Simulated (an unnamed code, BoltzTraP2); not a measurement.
# Carriers in VO, part 2 of 5

How do electrons and holes move in VO? Find the band edges, their curvature and the transport coefficients against doping.

unnamed code; DFT PBEsol+U, scalar-relativistic, plane waves, PAW.

So far, gap on the ground-state mesh (eV): step 2 (a first look on a coarse mesh) 2.14.

### 3. Relaxing the structure

Gaps and masses hang on the geometry, which is therefore relaxed at this level first.

input.yaml

```yaml
crystal:
  lattice:
    - [1.598542, 0.922918, 4.787265]
    - [-1.598542, 0.922918, 4.787265]
    - [0.0, -1.845837, 4.787265]
  atoms:
    - { symbol: V, position: [0.5, 0.5, 0.5], spin: -2.47 }
    - { symbol: V, position: [1.0, 0.0, 0.0], spin: 2.47 }
    - { symbol: O, position: [0.250003, 0.250003, 0.250003] }
    - { symbol: O, position: [0.749997, 0.749997, 0.749997] }
kpoints:
  mp_grid: { grid: [12, 12, 12] }
hamiltonian:
  xc: pbesol
  hubbard: { sites: [{ species: V, l: d, u_eff: 3.25 }] }
scf:
  occupations: { method: gaussian, width: 0.02 }
output:
  forces: true
  stress: true
  eigenvalues: true
  populations: true
magnetization:
  spin_polarized: true
relax:
  adjacent_minimum: "off"
  f_tol: 0.005
  max_steps: 80
  cell: { stress_tol: 0.05 }
```

The run is started by

```console
> dft run input.yaml --threads 2 --pin off --max-ram 5120MiB --backend cpu --events-out ev --progress --plain --runs-dir out
```

Numbers of over 12 decimals in the logs are rounded to 6 here.

What it wrote:

```text
[...]
Crystal: 4 atoms, lattice volume = 42.377 Å³
Basis set: ecut = 420 eV, 861 PW (Γ), FFT grids on a1−a3, a2−a3, a3, exchange–correlation on 48×48×72 points (8 copies of the dense FFT grid, shifted against one another)
Bands: 26, of which v1, the nominal top of the filled ones, is band 19 counted from 1 (18 counted from 0)
Symmetry: 12 space group operations
[...]
k-points: 189 of 1728
[...]
Starting moments: Σ|m| = 4.94 μB on 2 of 4 sites
[...]
SCF iter   1: F=—  HF=-6889.615694 eV  |F-HF|=—  |Δ(HF+E_count)|=         —  Δρ=1.05e-1 (↑1.05e-1 ↓1.05e-1)  dr2=1.21e1  dr2_m=1.26e0  M=0.000 μB ∫|m|=6.208 μB  β_m=1.00  ethr=3.10e-3  ⟨swp⟩=3.6  Hψ=34360  notcnv=0
[...]
SCF iter   9: F=—  HF=-6890.702630 eV  |F-HF|=—  |Δ(HF+E_count)|=   1.78e-2  Δρ=3.98e-4 (↑3.98e-4 ↓3.98e-4)  dr2=1.84e-4  dr2_m=1.26e-5  M=0.000 μB ∫|m|=5.687 μB  β_m=0.30  ethr=2.42e-6  ⟨swp⟩=2.3  Hψ=15054  notcnv=0  defer=704
[...]
spin-set hold released at iteration 9 (settled: charge residual and site-moment steps within their bounds): the magnetisation degrees of freedom join the quasi-Newton model from the next iteration; the mixer history was flushed
SCF iter  10: F=—  HF=-6890.712082 eV  |F-HF|=—  |Δ(HF+E_count)|=   9.45e-3  Δρ=2.91e-4 (↑2.91e-4 ↓2.91e-4)  dr2=2.98e-5  dr2_m=1.91e-5  M=0.000 μB ∫|m|=5.685 μB  β_m=0.65  ethr=4.83e-7  ⟨swp⟩=2.0  Hψ=13816  notcnv=0  defer=704
[...]
SCF iter  22: F=-6890.722368 eV  HF=-6890.722368 eV  |F-HF|=6.87e-9  |Δ(HF+E_count)|=   3.12e-9  Δρ=2.46e-6 (↑2.46e-6 ↓2.43e-6)  dr2=7.94e-9  dr2_m=9.58e-11  M=0.000 μB ∫|m|=5.674 μB  ethr=2.29e-11  ⟨swp⟩=1.3  Hψ=27319  notcnv=0
SCF 1 converged in 22 iterations: F = -6890.722368 eV  dr2 = 7.94e-9
[...]
relax step   1: F+E_penalty+E_count = -6890.72236819 eV  Δ(F+E_penalty+E_count) = +0.000e0 eV  max|allowed force component| = 5.133e-4 eV/Å  Δτ_max = 0.0000 Å  P = -7.775 GPa  Ω = 42.377 Å³  (22 SCF iters, dr2 threshold 1.00e-7 eV, accepted)
Crystal: 4 atoms, lattice volume = 41.052 Å³
Basis set: ecut = 420 eV, 813 PW (Γ), FFT grids on a1−a3, a2−a3, a3, exchange–correlation on 48×48×72 points (8 copies of the dense FFT grid, shifted against one another)
[...]
Starting moments: Σ|m| = 4.94 μB on 2 of 4 sites; this step starts from the density that it was given
[...]
WARN: the translation (0.5, 0.5, 0.5) carries every atom to within crystal.symmetry.tolerance of an atom of its element with the starting moment reversed, but both spin channels are solved: site 2 translated lies 3.60e-6 (fractional; 2.97e-5 Å) from site 3 (counted from 0 in this solve's list of atoms, which can differ from the deck's where the deck declares a space group, asks for a supercell or sets defects), and o [...]
iter 1 solved again at ethr=4.18e-6 eV; its pass at ethr=3.10e-3 eV (dr2=1.59e-3 eV) is discarded
[...]
SCF iter   6: F=-6890.771413 eV  HF=-6890.771412 eV  |F-HF|=1.59e-7  |Δ(HF+E_count)|=   8.72e-6  Δρ=2.11e-5 (↑2.11e-5 ↓2.08e-5)  dr2=1.08e-7  dr2_m=1.18e-7  M=0.000 μB ∫|m|=5.641 μB  ethr=1.05e-9  ⟨swp⟩=5.1  Hψ=37839  notcnv=0
SCF 2 converged in 6 iterations: F = -6890.771413 eV  dr2 = 1.08e-7
relax step   2: F+E_penalty+E_count = -6890.77141258 eV  Δ(F+E_penalty+E_count) = -4.904e-2 eV  max|allowed force component| = 1.890e-4 eV/Å  Δτ_max = 0.0000 Å  P = -2.377 GPa  Ω = 41.052 Å³  energy of the carried Pulay correction = +5.361e-3 eV  (6 SCF iters, dr2 threshold 4.00e-7 eV, accepted)
Crystal: 4 atoms, lattice volume = 40.429 Å³
Basis set: ecut = 420 eV, 789 PW (Γ), FFT grids on a1−a3, a2−a3, a3, exchange–correlation on 48×48×72 points (8 copies of the dense FFT grid, shifted against one another)
the translation (0.5, 0.5, 0.5) carries every atom to within crystal.symmetry.tolerance of an atom of its element with the starting moment reversed, but both spin channels are solved: site 3 translated lies 1.48e-7 (fractional; 1.21e-6 Å) from site 2 (counted from 0 in this solve's list of atoms, which can differ from the deck's where the deck declares a space group, asks for a supercell or sets defects), and one cha [...]
[...]
SCF iter   6: F=-6890.778869 eV  HF=-6890.778869 eV  |F-HF|=3.08e-8  |Δ(HF+E_count)|=   2.16e-6  Δρ=1.04e-5 (↑1.03e-5 ↓1.04e-5)  dr2=2.13e-8  dr2_m=2.91e-8  M=0.000 μB ∫|m|=5.610 μB  ethr=5.76e-10  ⟨swp⟩=4.8  Hψ=34736  notcnv=0
SCF 3 converged in 6 iterations: F = -6890.778869 eV  dr2 = 2.13e-8
relax step   3: F+E_penalty+E_count = -6890.77886897 eV  Δ(F+E_penalty+E_count) = -7.456e-3 eV  max|allowed force component| = 7.397e-6 eV/Å  Δτ_max = 0.0000 Å  P = +0.147 GPa  Ω = 40.429 Å³  energy of the carried Pulay correction = +7.961e-3 eV  (6 SCF iters, dr2 threshold 4.00e-7 eV, accepted)
[...]
relax step   4: F+E_penalty+E_count = -6890.77878417 eV  Δ(F+E_penalty+E_count) = +8.480e-5 eV  max|allowed force component| = 5.411e-7 eV/Å  Δτ_max = 0.0000 Å  P = -0.003 GPa  Ω = 40.455 Å³  energy of the carried Pulay correction = +7.851e-3 eV  (5 SCF iters, dr2 threshold 1.04e-7 eV, accepted)
[...]
relax step   5: F+E_penalty+E_count = -6890.77251200 eV  Δ(F+E_penalty+E_count) = +6.272e-3 eV  max|allowed force component| = 1.770e-6 eV/Å  Δτ_max = 0.0000 Å  P = -0.261 GPa  Ω = 40.455 Å³  stress off target by 2.66e-1 GPa  SCF on the basis re-selected at this cell (its energy is not comparable with the rows above)  (8 SCF iters)
[...]
relax step   6: F+E_penalty+E_count = -6890.77282283 eV  Δ(F+E_penalty+E_count) = -3.108e-4 eV  max|allowed force component| = 1.354e-6 eV/Å  Δτ_max = 0.0000 Å  P = +0.003 GPa  Ω = 40.393 Å³  energy of the carried Pulay correction = +2.611e-4 eV  (4 SCF iters, dr2 threshold 1.77e-7 eV, accepted)
[...]
SCF iter   7: F=-6890.772577 eV  HF=-6890.772577 eV  |F-HF|=6.37e-12  |Δ(HF+E_count)|=  1.64e-11  Δρ=1.23e-7 (↑5.04e-8 ↓1.23e-7)  dr2=8.13e-12  dr2_m=1.40e-12  M=0.000 μB ∫|m|=5.607 μB  ethr=1.00e-12  ⟨swp⟩=3.7  Hψ=25501  notcnv=0
SCF 7 converged in 7 iterations: F = -6890.772577 eV  dr2 = 8.13e-12
relax step   7: F+E_penalty+E_count = -6890.77257703 eV  Δ(F+E_penalty+E_count) = +2.458e-4 eV  max|allowed force component| = 2.813e-7 eV/Å  Δτ_max = 0.0000 Å  P = -0.002 GPa  Ω = 40.393 Å³  stress off target by 2.01e-3 GPa  SCF on the basis re-selected at this cell (its energy is not comparable with the rows above)  (7 SCF iters)
[...]
SCF converged after 7 iterations
Magnetization: 0.0000 μB (19.0000 up, 19.0000 down)
Absolute magnetization: 5.6038 μB (∫|ρ↑−ρ↓|, with the PAW one-centre terms)
[...]
Per-site moments (μB) at R_I (Å): [(-2.202794, 0.893069), (2.202793, 0.893069), (3.6519213379916395e-8, 0.893069), (3.65192126601931e-8, 0.893069)]
Free energy (F): -6890.772577 eV
[...]
Internal energy: -6890.772577 eV  (E = F + TS)
E sigma→0 (E₀):  -6890.772577 eV
Fermi energy:    15.446425 eV
[...]
--- Stress (GPa, compression-positive) ---
       -0.002014       0.000000      -0.000000
        0.000000      -0.002014      -0.000000
       -0.000000      -0.000000      -0.000574
  P = ⅓ Tr σ = -0.0015 GPa (-0.015 kbar)
--- Band table (eV; the first three rows and the last of 378) ---
  k-point 0 ↑: bands = [... 15 lower, 11.5474, 13.0069, 13.0069, 13.7180, 16.6236, 17.1557, 17.1557, 19.0382, ... 3 higher]
  k-point 1 ↑: bands = [... 15 lower, 11.3648, 13.0757, 13.1531, 13.7735, 16.8971, 17.2218, 17.4728, 18.7240, ... 3 higher]
  k-point 2 ↑: bands = [... 15 lower, 10.9616, 13.1260, 13.4555, 13.9162, 17.2930, 17.4095, 18.1940, 18.5570, ... 3 higher]
  k-point 188 ↓: bands = [... 15 lower, 10.1046, 13.2197, 13.2197, 13.4034, 17.8170, 18.1605, 18.1605, 18.6411, ... 3 higher]
Occupation matrices written to <dir>
--- Relaxed structure (5 steps of the walk, 5 accepted, 2 SCFs on fresh bases) ---
  F+E_penalty+E_count = -6890.77257703 eV   max|allowed force component| = 2.813e-7 eV/Å   (the final SCF, on the basis selected at the relaxed cell)
  cell:  # Å, volume = 40.3933 Å³
    - [1.573220, 0.908299, 4.711293]
    - [-1.573220, 0.908299, 4.711293]
    - [0, -1.816598, 4.711293]
  atoms:
    - { symbol: V, position: [0.500000, 0.500000, 0.500000] }
    - { symbol: V, position: [1.0, 0.0, 0.0] }
    - { symbol: O, position: [0.250000, 0.250000, 0.250000] }
    - { symbol: O, position: [0.750000, 0.750000, 0.750000] }
--- Löwdin populations: 4 sites ---
  site symbol       q [e]    m [muB]
     0      V     12.0327    -2.8382
     1      V     12.0327     2.8382
     2      O      6.8778     0.0000
     3      O      6.8778     0.0000
  spilling = 0.004706 (of n_electrons = 38.000000)
```

The job ended after 36 s (2 threads of AMD EPYC 9R45, shared host; peak memory 0.88 GiB; 71 s of CPU time).

Relaxation path:

| step | energy less that of the first step (eV) | largest force component (eV/Å) | pressure (GPa) | volume (Å³) |
| --- | --- | --- | --- | --- |
| 1 | 0.0000 | 0.0005 | -7.77 | 42.38 |
| 2 | -0.0490 | 0.0002 | -2.38 | 41.05 |
| 3 | -0.0565 | 0.0000 | 0.15 | 40.43 |
| 4 | -0.0564 | 0.0000 | 0.00 | 40.46 |
| 5* | -0.0501 | 0.0000 | -0.26 | 40.46 |
| 6 | -0.0505 | 0.0000 | 0.00 | 40.39 |
| 7* | -0.0502 | 0.0000 | 0.00 | 40.39 |

Relaxation steps marked * repeat the geometry before them on a plane-wave basis chosen anew for their cell, so energy and pressure can jump there.

The run keeps the 12 symmetry operations that it works with, so distortions that break them were not tested.

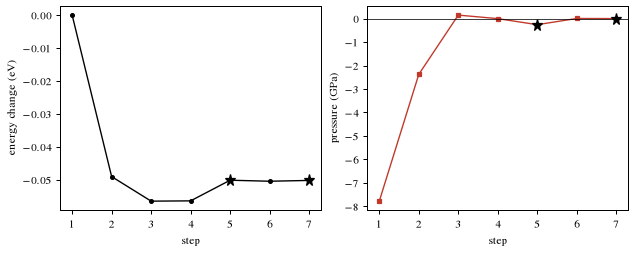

Energy and pressure along the relaxation. Stars mark steps on a basis chosen anew.

```csv
"conventional cell, symmetrised",before,after,change
a (Å),3.197,3.146,-1.6 %
b (Å),3.197,3.146,-1.6 %
c (Å),7.181,7.067,-1.6 %
volume (Å³/atom),10.59,10.10,-4.7 %
```

This step gave:

```
free energy                         : -6890.7726 eV
absolute magnetization              : 5.604 μB
site moments                        : -2.203, 2.203, 3.65e-8, 3.65e-8 μB
pressure                            : -0.001534 GPa
energy per atom                     : -1722.6931 eV
volume per atom                     : 10.10 Å³
gap by spin                         : 2.355, 2.355 eV
gap on the ground-state mesh        : 2.355 eV
direct gap on the ground-state mesh : 2.906 eV
```

The relaxation ends with a pressure of 0.00 GPa.

### 4. Tight relaxation

The runs that follow take small differences, which need a base closer to rest than an ordinary relaxation gives.

input.yaml, the sections that differ from step 3:

```yaml
crystal:
  lattice:
    - [1.5732197759, 0.9082986971, 4.7112928942]
    - [-1.5732197759, 0.9082986971, 4.7112928942]
    - [0.0, -1.8165978862, 4.7112927993]
  atoms:
    - { symbol: V, position: [0.5, 0.5, 0.5], spin: -2.42 }
    - { symbol: V, position: [1.0, 0.0, 0.0], spin: 2.42 }
    - { symbol: O, position: [0.249999999, 0.249999999, 0.249999999] }
    - { symbol: O, position: [0.750000001, 0.750000001, 0.750000001] }
output:
  forces: true
  stress: true
  eigenvalues: true
  populations: true
  write_density: true
  write_potential: true
  elf: true
  volumetric_format: npy
relax:
  adjacent_minimum: "off"
  f_tol: 0.001
  max_steps: 60
  cell: { stress_tol: 0.01 }
# kpoints, hamiltonian, scf, magnetization: as in step 3
```

What it wrote:

```text
[...]
Crystal: 4 atoms, lattice volume = 40.393 Å³
Basis set: ecut = 420 eV, 789 PW (Γ), FFT grids on a1−a2, a2, −a2+a3, exchange–correlation on 48×72×48 points (8 copies of the dense FFT grid, shifted against one another)
Bands: 26, of which v1, the nominal top of the filled ones, is band 19 counted from 1 (18 counted from 0)
Symmetry: 12 space group operations
[...]
k-points: 189 of 1728
[...]
Starting moments: Σ|m| = 4.84 μB on 2 of 4 sites
Starting magnetic order: antiferromagnet; a translation exchanges its spin sublattices: spin-degenerate at every k-point
[...]
SCF iter   1: F=—  HF=-6889.481251 eV  |F-HF|=—  |Δ(HF+E_count)|=         —  Δρ=1.02e-1 (↑1.02e-1 ↓1.02e-1)  dr2=1.04e1  dr2_m=1.18e0  M=0.000 μB ∫|m|=6.024 μB  β_m=1.00  ethr=3.10e-3  ⟨swp⟩=3.7  Hψ=34395  notcnv=0
[...]
SCF iter  22: F=-6890.772577 eV  HF=-6890.772577 eV  |F-HF|=5.45e-9  |Δ(HF+E_count)|=  7.91e-11  Δρ=2.14e-6 (↑2.14e-6 ↓2.13e-6)  dr2=5.99e-9  dr2_m=7.06e-11  M=0.000 μB ∫|m|=5.607 μB  ethr=1.46e-11  ⟨swp⟩=4.1  Hψ=43662  notcnv=0
SCF 1 converged in 22 iterations: F = -6890.772577 eV  dr2 = 5.99e-9
[...]
relax step   1: F+E_penalty+E_count = -6890.77257702 eV  Δ(F+E_penalty+E_count) = +0.000e0 eV  max|allowed force component| = 1.485e-8 eV/Å  Δτ_max = 0.0000 Å  P = -0.002 GPa  Ω = 40.393 Å³  (22 SCF iters, dr2 threshold 1.00e-7 eV, accepted)
[...]
SCF iter   5: F=-6890.772577 eV  HF=-6890.772577 eV  |F-HF|=9.09e-13  |Δ(HF+E_count)|=  1.82e-12  Δρ=2.13e-8 (↑1.63e-8 ↓2.13e-8)  dr2=2.28e-13  dr2_m=6.40e-14  M=0.000 μB ∫|m|=5.607 μB  ethr=1.00e-12  ⟨swp⟩=4.0  Hψ=29861  notcnv=0
SCF 2 converged in 5 iterations: F = -6890.772577 eV  dr2 = 2.28e-13
relax step   2: F+E_penalty+E_count = -6890.77257703 eV  Δ(F+E_penalty+E_count) = -4.058e-9 eV  max|allowed force component| = 1.527e-7 eV/Å  Δτ_max = 0.0000 Å  P = -0.002 GPa  Ω = 40.393 Å³  stress off target by 2.01e-3 GPa  SCF on the basis re-selected at this cell (its energy is not comparable with the rows above)  (5 SCF iters)
basis re-selected at this cell: Δ(F+E_penalty+E_count) = -4.058e-9 eV, ΔP = +0.000 GPa vs the last step (what re-selecting the basis moved, of the pressure what is left beyond the Pulay correction that the steps carried, after the strain that the cell walked since its last selection, with what the two solves' SCF thresholds leave and, on support functions, any second-order correction that the steps lacked; it is no m [...]
SCF converged after 5 iterations
Magnetization: 0.0000 μB (19.0000 up, 19.0000 down)
Absolute magnetization: 5.6038 μB (∫|ρ↑−ρ↓|, with the PAW one-centre terms)
[...]
Per-site moments (μB) at R_I (Å): [(-2.202793, 0.893069), (2.202793, 0.893069), (9.035465409810459e-10, 0.893069), (9.035464346339738e-10, 0.893069)]
Free energy (F): -6890.772577 eV
[...]
Internal energy: -6890.772577 eV  (E = F + TS)
E sigma→0 (E₀):  -6890.772577 eV
Fermi energy:    15.446425 eV
[...]
--- Stress (GPa, compression-positive) ---
       -0.002013       0.000000       0.000000
        0.000000      -0.002013      -0.000000
       -0.000000      -0.000000      -0.000577
  P = ⅓ Tr σ = -0.0015 GPa (-0.015 kbar)
--- Band table (eV; the first three rows and the last of 378) ---
  k-point 0 ↑: bands = [... 15 lower, 11.5474, 13.0069, 13.0069, 13.7180, 16.6236, 17.1557, 17.1557, 19.0382, ... 3 higher]
  k-point 1 ↑: bands = [... 15 lower, 11.3648, 13.0757, 13.1531, 13.7735, 16.8971, 17.2218, 17.4728, 18.7240, ... 3 higher]
  k-point 2 ↑: bands = [... 15 lower, 10.9616, 13.1260, 13.4555, 13.9162, 17.2930, 17.4095, 18.1940, 18.5570, ... 3 higher]
  k-point 188 ↓: bands = [... 15 lower, 10.1046, 13.2197, 13.2197, 13.4034, 17.8170, 18.1605, 18.1605, 18.6411, ... 3 higher]
Occupation matrices written to <dir>
--- Relaxed structure (1 steps of the walk, 1 accepted, 1 SCFs on fresh bases) ---
[...]
cell:  # Å, volume = 40.3933 Å³
    - [1.573220, 0.908299, 4.711293]
    - [-1.573220, 0.908299, 4.711293]
    - [0.0, -1.816598, 4.711293]
  atoms:
    - { symbol: V, position: [0.500000, 0.500000, 0.5] }
    - { symbol: V, position: [1.0, 0.0, 0.0] }
    - { symbol: O, position: [0.249999999, 0.249999999, 0.249999999] }
    - { symbol: O, position: [0.750000, 0.750000, 0.750000001] }
--- Löwdin populations: 4 sites ---
  site symbol       q [e]    m [muB]
     0      V     12.0327    -2.8382
     1      V     12.0327     2.8382
     2      O      6.8778     0.0000
     3      O      6.8778     0.0000
  spilling = 0.004706 (of n_electrons = 38.000000)
```

The job ended after 17 s (2 threads; peak memory 0.85 GiB).

Little changed from the start: no atom moved by 0.005 Å and no cell edge by 0.1 %.

This step gave:

```yaml
site_moments: -2.203, 2.203, 9.04e-10, 9.04e-10 μB
```

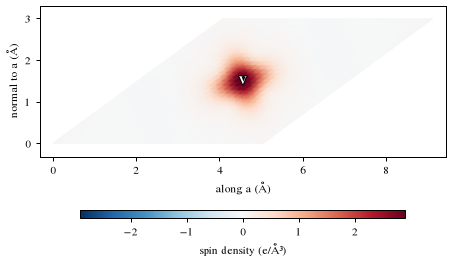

Spin density in the ac plane at fractional y = 0.000, with atoms of V within 0.2 Å of it. The map starts off the cell's origin, so that atoms lie inside it.

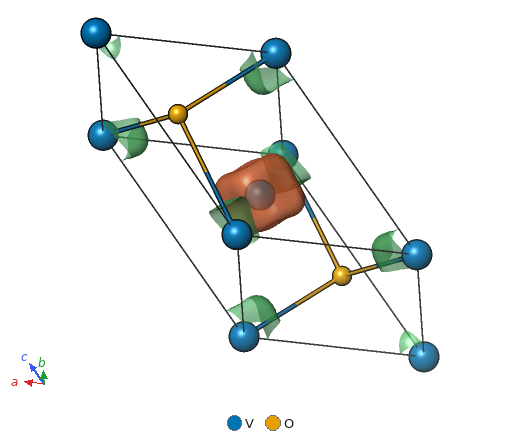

Surfaces of spin density = ±0.69 e/Å³, which hold about 50 % of the integral of its size. The two colours are the two signs. Bonds to atoms that aren't drawn are left out.

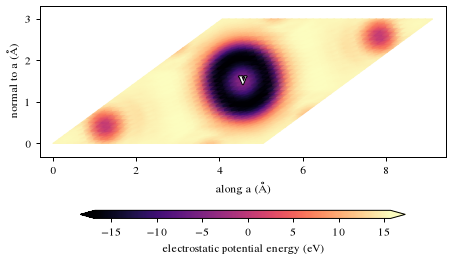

Electrostatic potential energy in the ac plane at fractional y = 0.000, with atoms of V within 0.2 Å of it. With pseudopotentials it is smooth inside the atoms' cores, unlike the true potential. The map starts off the cell's origin, so that atoms lie inside it.

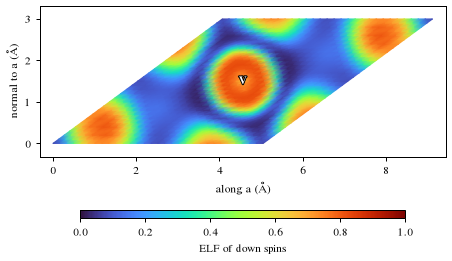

ELF of down spins in the ac plane at fractional y = 0.000, with atoms of V within 0.2 Å of it. It is the smooth field of the valence electrons, not physical close to the nuclei. The map starts off the cell's origin, so that atoms lie inside it.

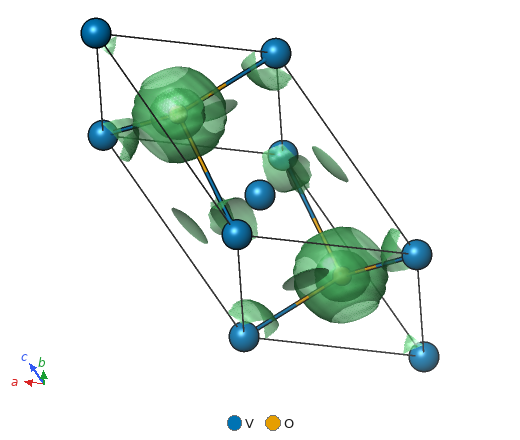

Surface of ELF of down spins = 0.75. Bonds to atoms that aren't drawn are left out.

(Part 2 of 5 ends here.)

[Launcher and loader lines and one remark on files are left out of these logs.]

[Logs are printed without paths, hosts, clocks, repeated set-up lines and the standing remarks that a program may print on its own settings, such as how far it seeks lower states.]

[Hosts, paths, dates, database ids (printed as entryN), source tags and the programs' standing remarks are cut or masked in the printed files.]
